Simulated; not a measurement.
# A failed many-body run on CaZrS3 (Pnma)

A first try at the G0W0 gap of CaZrS3 (Pnma), what the program said, and an input that works.

Method: G0W0 on LDA, plane waves, PAW.

### Step 1. The starting structure

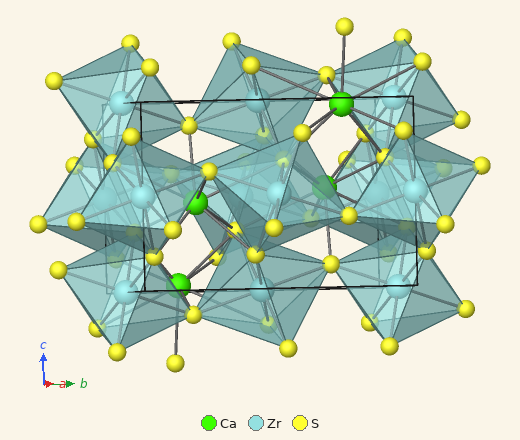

Start, viewed slightly off an axis; calcium green, zirconium light teal, sulfur yellow. Some periodic images of atoms are drawn too.

The cell and positions are those that the Materials Project relaxed with its own functionals (PBE, PBE+U or r2SCAN), kept fixed. The default PAW set here is soft_2. Its files were made with PBE.

### Step 2. First try

The input, input.yaml:

```yaml
crystal:
  lattice:
    - [7.082334, 0.0, 0.0]
    - [0.0, 9.662054, 0.0]
    - [0.0, 0.0, 6.5877]
  atoms:
    - { symbol: Ca, position: [0.09278, 0.25, 0.033387] }
    - { symbol: Ca, position: [0.40722, 0.75, 0.533387] }
    - { symbol: Ca, position: [0.59278, 0.25, 0.466613] }
    - { symbol: Ca, position: [0.90722, 0.75, 0.966613] }
    - { symbol: Zr, position: [0.0, 0.0, 0.5] }
    - { symbol: Zr, position: [0.5, 0.0, 0.0] }
    - { symbol: Zr, position: [0.5, 0.5, 0.0] }
    - { symbol: Zr, position: [0.0, 0.5, 0.5] }
    - { symbol: S, position: [0.190566, 0.56411, 0.816615] }
    - { symbol: S, position: [0.309434, 0.43589, 0.316615] }
    - { symbol: S, position: [0.690566, 0.93589, 0.683385] }
    - { symbol: S, position: [0.809434, 0.06411, 0.183385] }
    - { symbol: S, position: [0.809434, 0.43589, 0.183385] }
    - { symbol: S, position: [0.690566, 0.56411, 0.683385] }
    - { symbol: S, position: [0.309434, 0.06411, 0.316615] }
    - { symbol: S, position: [0.190566, 0.93589, 0.816615] }
    - { symbol: S, position: [0.965508, 0.25, 0.625417] }
    - { symbol: S, position: [0.534492, 0.75, 0.125417] }
    - { symbol: S, position: [0.465508, 0.25, 0.874583] }
    - { symbol: S, position: [0.034492, 0.75, 0.374583] }
kpoints:
  mp_grid: { grid: [2, 2, 2] }
hamiltonian:
  xc: lda
scf:
  occupations: { method: fixed }
gw:
  n_empty_bands: 4
  ecut_chi: 40
  qp_bands: [v4, c4]
  qp_kpoints: band_edges
  screening: { model: contour_deformation }
```

On the command line:

```
> dft run input.yaml --threads 24 --pin off --max-ram 82944MiB --backend cuda --events-out ev --progress --plain --runs-dir out --devices 1 --max-vram 78GiB
```

Numbers of over 12 decimals in the logs are rounded to 6 here.

What it wrote:

```text
GPUs: using 1 of 1 available (devices: 1).
Engine: dft, aarch64-unknown-linux-gnu
Pseudopotentials: kind: paw
Pseudopotential: Ca, paw, valence charge 10, recommended cutoff 420 eV (normal), Ca.paw
Pseudopotential: Zr, paw, valence charge 12, recommended cutoff 420 eV (normal), Zr.paw
Pseudopotential: S, paw, valence charge 6, recommended cutoff 420 eV (normal), S.paw
Functional definition: SPW92
  exchange = slater_x
  correlation = pw_c
[...]
Crystal: 20 atoms, lattice volume = 450.796 Å³
Basis set: ecut = 420 eV, 8793 PW (Γ)
Bands: 100, of which v1, the nominal top of the filled ones, is band 80 counted from 1 (79 counted from 0)
Symmetry: 8 space group operations
Space group: Pnma (ITA 62), of the structure as read, at distance tolerance 7.7e-5 Å
k-points: 8
Non-local potential: Ca, projectors of the file, l = 0: 3, l = 1: 2, l = 2: 2
Non-local potential: Zr, projectors of the file, l = 0: 3, l = 1: 2, l = 2: 2, l = 3: 2
Non-local potential: S, projectors of the file, l = 0: 2, l = 1: 2, l = 2: 2
PAW form: soft (Blöchl's): semilocal exchange-correlation on the pseudo side does not see the compensation charge
PAW frozen core: Ca, regenerated for the run's functional, and the local potential with it (the file was generated under x = pbe(κ = 0.804, μ = 0.219515), c = pbe(β = 0.066725))
PAW frozen core: Zr, regenerated for the run's functional, and the local potential with it (the file was generated under x = pbe(κ = 0.804, μ = 0.219515), c = pbe(β = 0.066725))
PAW frozen core: S, regenerated for the run's functional, and the local potential with it (the file was generated under x = pbe(κ = 0.804, μ = 0.219515), c = pbe(β = 0.066725))
PAW one-centre angular grid: Ca, 110 points (default); XC on 64 Gauss nodes
PAW one-centre angular grid: Zr, 590 points (default); XC on 64 Gauss nodes
PAW one-centre angular grid: S, 110 points (default); XC on 64 Gauss nodes
Initial density: superposition of atomic densities (neutral atoms: chi_scale 0, normalization atom), corrected by the library's trained network
Initial wavefunctions: pseudopotential atomic-orbital guess
[...]
Functional: x = slater, c = lda
SCF iter   1: F=—  HF=-33870.812834 eV  |F-HF|=—  |Δ(HF+E_count)|=         —  Δρ=6.45e-3  dr2=2.43e-1  ethr=1.77e-3  ⟨swp⟩=5.4  Hψ=2887  notcnv=0  defer=120
preconditioner: auto → Resta (q_TF=auto, 2.296 Å⁻¹)  ε∞=6.3  [insulator: Δε(μ)=0.983 eV  Ē_g=7.453 eV  n_scr=94 (ndim 8)  ℏωp=17.1 eV  f_vac=0.000  ε∞_Penn≈6.3]
SCF iter   2: F=—  HF=-33870.765007 eV  |F-HF|=—  |Δ(HF+E_count)|=   4.78e-2  Δρ=3.03e-3  dr2=2.98e-2  ethr=1.52e-4  ⟨swp⟩=2.1  Hψ=1225  notcnv=0  defer=140
SCF iter   3: F=—  HF=-33870.758944 eV  |F-HF|=—  |Δ(HF+E_count)|=   6.06e-3  Δρ=1.23e-3  dr2=5.94e-3  ethr=1.86e-5  ⟨swp⟩=1.5  Hψ=724  notcnv=0  defer=140
SCF iter   4: F=—  HF=-33870.757866 eV  |F-HF|=—  |Δ(HF+E_count)|=   1.08e-3  Δρ=1.42e-4  dr2=6.54e-5  ethr=3.71e-6  ⟨swp⟩=2.0  Hψ=946  notcnv=0  defer=127
SCF iter   5: F=—  HF=-33870.757889 eV  |F-HF|=—  |Δ(HF+E_count)|=   2.36e-5  Δρ=2.58e-5  dr2=4.98e-6  ethr=4.09e-8  ⟨swp⟩=2.0  Hψ=1182  notcnv=0  defer=92
SCF iter   6: F=—  HF=-33870.757890 eV  |F-HF|=—  |Δ(HF+E_count)|=   3.31e-7  Δρ=6.98e-6  dr2=2.60e-7  ethr=3.11e-9  ⟨swp⟩=2.0  Hψ=1192  notcnv=0  defer=92
SCF iter   7: F=-33870.757890 eV  HF=-33870.757890 eV  |F-HF|=4.45e-9  |Δ(HF+E_count)|=   3.35e-8  Δρ=1.55e-6  dr2=1.86e-8  ethr=6.25e-11  ⟨swp⟩=14.1  Hψ=3610  notcnv=0
SCF 1 converged in 7 iterations: F = -33870.757890 eV  dr2 = 1.86e-8
[...]
NSCF: frozen V_eff on 8 k-points
[...]
NSCF: frozen V_eff on 8 k-points
G₀W₀ screening: q 1/8
[... further progress lines ...]
[...]
NSCF: frozen V_eff on 1 k-points
SCF converged after 7 iterations
[...]
1    77      6.0792   -17.3548     2.2578   -15.0953  0.6815     6.0775     6.0775  root
     1    78      6.0792   -17.3548     2.2578   -15.0953  0.6815     6.0775     6.0775  root
     1    79      6.1146   -17.4342     2.3864   -14.8904  0.6774     5.9552     5.9572  root
     1    80      6.1146   -17.4342     2.3864   -14.8904  0.6774     5.9552     5.9572  root
     1    81      8.5750    -9.3760    -3.2743   -15.0924  0.7103    11.5010    11.0172  root ?
     1    82      8.5750    -9.3760    -3.2743   -15.0924  0.7103    11.5010    11.0172  root ?
     1    83      8.7531   -10.4545    -2.7670   -15.7652  0.7250    11.6656    11.2967  root ?
     1    84      8.7531   -10.4545    -2.7670   -15.7652  0.7250    11.6656    11.2967  root ?
     2    77      6.3382   -17.9403     2.2768   -15.5934  0.6927     6.2677     6.2680  root
     2    78      6.3382   -17.9403     2.2768   -15.5934  0.6927     6.2677     6.2680  root
     2    79      6.3399   -17.6830     2.2283   -15.4168  0.6931     6.3019     6.3020  root
     2    80      6.3399   -17.6830     2.2283   -15.4168  0.6931     6.3019     6.3020  root
     2    81      7.9433    -9.7046    -3.1800   -15.3760  0.7149    10.9360    10.4347  root ?
     2    82      7.9433    -9.7046    -3.1800   -15.3760  0.7149    10.9360    10.4347  root ?
     2    83      8.5042   -10.2949    -2.8007   -15.6748  0.7320    11.5200    11.0834  root ?
     2    84      8.5042   -10.2949    -2.8007   -15.6748  0.7320    11.5200    11.0834  root ?
     3    77      6.2471   -17.7064     2.3695   -15.1745  0.6836     6.0827     6.0848  root
     3    78      6.2471   -17.7064     2.3695   -15.1745  0.6836     6.0827     6.0848  root
     3    79      6.3273   -17.3651     2.2882   -14.9769  0.6887     6.2267     6.2274  root
     3    80      6.3273   -17.3651     2.2882   -14.9769  0.6887     6.2267     6.2274  root
     3    81      8.7072    -9.5512    -3.2011   -15.3441  0.7119    11.7340    11.2991  root ?
     3    82      8.7072    -9.5512    -3.2011   -15.3441  0.7119    11.7340    11.2991  root ?
     3    83      8.7749    -9.6359    -3.1409   -15.4055  0.7114    11.8032    11.4036  root ?
     3    84      8.7749    -9.6359    -3.1409   -15.4055  0.7114    11.8032    11.4036  root ?
     4    77      6.1070   -17.5457     2.3896   -14.9765  0.6778     5.9249     5.9275  root
     4    78      6.1070   -17.5457     2.3896   -14.9765  0.6778     5.9249     5.9275  root
[...]
4    81      8.7250   -10.5590    -2.9225   -15.8839  0.7095    11.4872    11.1274  root ?
     4    82      8.7250   -10.5590    -2.9225   -15.8839  0.7095    11.4872    11.1274  root ?
[...]
6    80      6.2606   -17.4250     2.3019   -15.0029  0.6855     6.1392     6.1403  root
[...]
6    84      8.8377    -9.7674    -3.0635   -15.4981  0.7242    11.9669    11.5049  root ?
     7    77      6.1090   -17.3441     2.3540   -14.8881  0.6757     6.0061     6.0070  root
     7    78      6.1090   -17.3441     2.3540   -14.8881  0.6757     6.0061     6.0070  root
     7    79      6.1090   -17.3441     2.3540   -14.8881  0.6757     6.0061     6.0070  root
     7    80      6.1090   -17.3441     2.3540   -14.8881  0.6757     6.0061     6.0070  root
     7    81      8.4521   -10.1849    -2.9261   -15.5142  0.7211    11.2984    10.8554  root ?
     7    82      8.4521   -10.1849    -2.9261   -15.5142  0.7211    11.2984    10.8554  root ?
     7    83      8.4521   -10.1849    -2.9261   -15.5142  0.7211    11.2984    10.8554  root ?
     7    84      8.4521   -10.1849    -2.9261   -15.5142  0.7211    11.2984    10.8554  root ?
```

It took 3.2 s on 1 × NVIDIA GB200 (shared by 2 runs) with 24 threads of Arm Neoverse V2, shared host; peak memory 1.4 GiB; 7.4 s of CPU time.

Reading the cycles: dr2 is the Hartree energy of the density residual (eV), the measure of convergence; HF is the Harris–Foulkes estimate of the energy, which meets the free energy F at convergence.

Q: What is the fault?

The run ended normally, though the input holds a fault or crude settings.

The fault: four empty bands in G0W0. The sums over empty states are cut off almost at the gap, so screening and correlation are far from complete.

It printed a gap of 3.56 eV, which is an artefact of the settings.

### Step 3. A better input

G0W0 replaces the xc potential by the self-energy, built once from these orbitals. Only a window of levels is corrected, while the sums run over the empty bands that the input names.

Changes to input.yaml since step 2:

```diff
@@ -33,4 +33,4 @@
 gw:
-  n_empty_bands: 4
-  ecut_chi: 40
+  n_empty_bands: 406
+  ecut_chi: 54
   qp_bands: [v4, c4]
```

What it wrote:

```text
GPUs: using 1 of 1 available (devices: 1).
[...]
Crystal: 20 atoms, lattice volume = 450.796 Å³
Basis set: ecut = 420 eV, 8793 PW (Γ)
Bands: 100, of which v1, the nominal top of the filled ones, is band 80 counted from 1 (79 counted from 0)
[... 1 set-up line as in the run before ...]
[...]
k-points: 8
[...]
SCF iter   1: F=—  HF=-33870.812834 eV  |F-HF|=—  |Δ(HF+E_count)|=         —  Δρ=6.45e-3  dr2=2.43e-1  ethr=1.77e-3  ⟨swp⟩=5.4  Hψ=2887  notcnv=0  defer=120
[...]
SCF iter   7: F=-33870.757890 eV  HF=-33870.757890 eV  |F-HF|=4.45e-9  |Δ(HF+E_count)|=   3.35e-8  Δρ=1.55e-6  dr2=1.86e-8  ethr=6.25e-11  ⟨swp⟩=14.1  Hψ=3610  notcnv=0
SCF 1 converged in 7 iterations: F = -33870.757890 eV  dr2 = 1.86e-8
[...]
NSCF: frozen V_eff on 8 k-points
[...]
G₀W₀ screening: q 1/8
[... further progress lines ...]
SCF converged after 7 iterations
[...]
0    84      8.1035    -9.9164    -4.7058   -15.5950  0.7331     9.1233     9.0762  root
     1    77      6.0792   -17.3548     2.3171   -15.0953  0.7234     6.1367     6.1369  root
     1    78      6.0792   -17.3548     2.3171   -15.0953  0.7234     6.1367     6.1369  root
     1    79      6.1146   -17.4342     2.5360   -14.8904  0.7194     6.1068     6.1068  root
     1    80      6.1146   -17.4342     2.5360   -14.8904  0.7194     6.1068     6.1068  root
     1    81      8.5750    -9.3760    -4.7660   -15.0924  0.7317     9.5727     9.5254  root
     1    82      8.5750    -9.3760    -4.7660   -15.0924  0.7317     9.5727     9.5254  root
     1    83      8.7531   -10.4545    -4.3958   -15.7652  0.7266     9.7098     9.6679  root
[...]
7    81      8.4521   -10.1849    -4.4044   -15.5142  0.7316     9.4178     9.3771  root
     7    82      8.4521   -10.1849    -4.4044   -15.5142  0.7316     9.4178     9.3771  root
     7    83      8.4521   -10.1849    -4.4044   -15.5142  0.7316     9.4178     9.3771  root
     7    84      8.4521   -10.1849    -4.4044   -15.5142  0.7316     9.4178     9.3771  root
```

Wall time 6.7 s (1 × NVIDIA GB200 (shared by 2 runs) with 24 threads); peak memory 2.4 GiB; 19 s of CPU time.

This step gave:

```yaml
bands_summed: 486
rpa_eps_infinity_on_this_mesh_eigenvalues: 11.66, 12.03, 14.76
plane_waves_in_the_screening_matrix: 393
q_points_in_the_mesh: 8
g0w0_gap_on_the_mesh: 1.955 eV
k_of_the_valence_top: 0, 0, 0
k_of_the_conduction_bottom: 0, 0, 0
starting_gap_on_the_mesh: 1.092 eV
z_at_the_valence_top: 0.7342
z_at_the_conduction_bottom: 0.7381
least_direct_g0w0_gap_on_the_computed_points: 1.955 eV
```

The gap on the mesh goes from 1.09 eV to 1.95 eV, a correction of +0.86 eV. Between the two edge states, bare exchange in place of the xc potential would open the gap by 7.56 eV, and correlation takes back 6.69 eV.

### Step 4. What came out

```
first try  : converged after 3.2 s
better run : G0W0 gap on the mesh 1.95 eV (2×2×2 mesh, 406 empty bands, screening to 54 eV)
```

In words: The second run differs in: empty bands and screening cutoff (eV). Bands and cutoff are finite, so the gap is not at the basis limit. The miss can reach some tenths of an eV and take either sign; the mesh is an error of its own. The 2×2×2 mesh is coarse for this cell (its supercell is 13 Å along the shortest edge). The RPA ε∞ on it, from the LDA start, is 11.66, 12.03 and 14.76; such meshes misread the long-range screening, most where the gap is narrow. The many-body steps are scalar-relativistic: spin-orbit coupling is not in them.

[Paths, hosts, dates, memory and timing lines, banners, echoed tables and standing remarks are left out of the program output.]

[Logs are printed without paths, hosts, clocks, repeated set-up lines and the standing remarks that a program may print on its own settings, such as how far it seeks lower states.]

[Runs of the session that timed out or met a known fault of the program may be left out.]

[Cells called generated may have been cut or substituted from an entry of the Crystallography Open Database or the Materials Project.]

[Hosts, paths, dates, database ids (printed as entryN), source tags and the programs' standing remarks are cut or masked in the printed files.]
